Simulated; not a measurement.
**Run report: N₂H₃, single-point calculation**

- system: N₂H₃, multiplicity 2, SMILES [NH]N
- method: UKS LC-wPBE/def2-TZVPP

The geometry comes from this level: PBE0-D4/def2-TZVP.

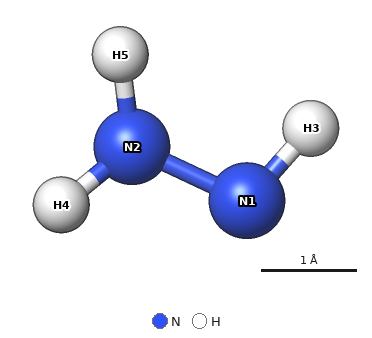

Figure 1. The input geometry (ball-and-stick view, seen on its broad side; atoms are numbered from 1 in the order of the input). Bond lengths as drawn: H–N 1.01 to 1.02 Å and N–N 1.34 Å.

## The input
```yaml
crystal:
  periodic: [false, false, false]
  atoms:
    - {symbol: N, position_ang: [-0.187713, -0.817923, 0.454316]}
    - {symbol: N, position_ang: [-0.128730, 0.235461, -0.368556]}
    - {symbol: H, position_ang: [0.759859, -0.951123, 0.811313]}
    - {symbol: H, position_ang: [-1.030953, 0.592386, -0.640087]}
    - {symbol: H, position_ang: [0.587527, 0.941189, -0.256985]}
basis:
  gaussian: {orbitals: def2-TZVPP}
magnetization: {spin_polarized: true, initial_magnetization: 1}
hamiltonian: {xc: {name: LC-wPBE}}
output: {orbitals: {seedname: orbitals}}
```

Run on 4 threads of Arm Neoverse V1, 23 GiB of memory available, shared host.

Launched with:
```bash
dft run in.yaml --threads 4 --pin off --events-out ev --progress --plain --max-ram 10444MiB
```

## The program's output
```
Functional definition: LC-wPBE
  name "LC-wPBE"
  cite "Vydrov & Scuseria, J. Chem. Phys. 125, 234109 (2006) doi:10.1063/1.2409292"
  cite "Heyd & Scuseria, J. Chem. Phys. 120, 7274 (2004) doi:10.1063/1.1668634"
  cite "Ernzerhof & Perdew, J. Chem. Phys. 109, 3313 (1998) doi:10.1063/1.476928"
  cite "Perdew, Burke & Ernzerhof, Phys. Rev. Lett. 77, 3865 (1996) doi:10.1103/PhysRevLett.77.3865"
  parent pbe
  parameter omega = 0.4/bohr
  exchange = pbe_x_sr(omega) + exact_x_lr(omega)
  correlation = pbe_c
487 factors; their error is unknown
156 factors; integrals over basis functions are off by at most 2.0e-5 eV
mean field evaluation 1: about -3023.7877 eV, gradient 2.5e1 eV
mean field evaluation 2: about -3025.0083 eV, gradient 1.9e1 eV
mean field evaluation 4: about -3026.2775 eV, gradient 1.0e0 eV
mean field evaluation 8: about -3026.2870 eV, gradient 5.3e-2 eV
mean field evaluation 16: about -3026.2793 eV, gradient 5.5e-4 eV
mean field -3026.27932892 eV, -111.2137140520 hartree, gradient 3.1e-5 eV, S^2 0.754061; 0 other end points of the search recorded, 0 dependent functions left out
reference -3026.27932893 eV, -111.2137140522 hartree; 9, 8 occupied and 95, 96 virtual orbitals, 487 factors
Total energy: -3026.27932893 eV, -111.2137140522 hartree
```

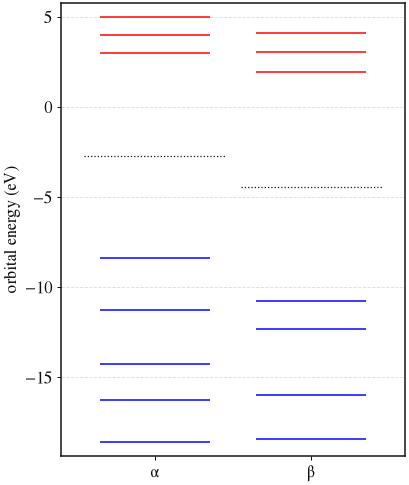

Figure 2. Orbital energies near the frontier for α and β spins; the dotted line parts filled from empty levels, and levels within 0.02 eV of each other stand side by side. α: highest filled −8.36 eV, lowest empty 2.97 eV, 11.33 eV apart; β: highest filled −10.77 eV, lowest empty 1.93 eV, 12.70 eV apart.

## Key numbers

| quantity | value |
| --- | --- |
| outcome | converged |
| total energy | −3026.2793 eV |
| ⟨S²⟩ | 0.754 |
| SCF solution under orbital rotations | stable |
| HOMO (either spin) | −8.36 eV |
| LUMO (either spin) | 1.93 eV |
| wall time | 0.8 s (CPU time 2.4 s) |
| peak memory | 0.21 GiB |
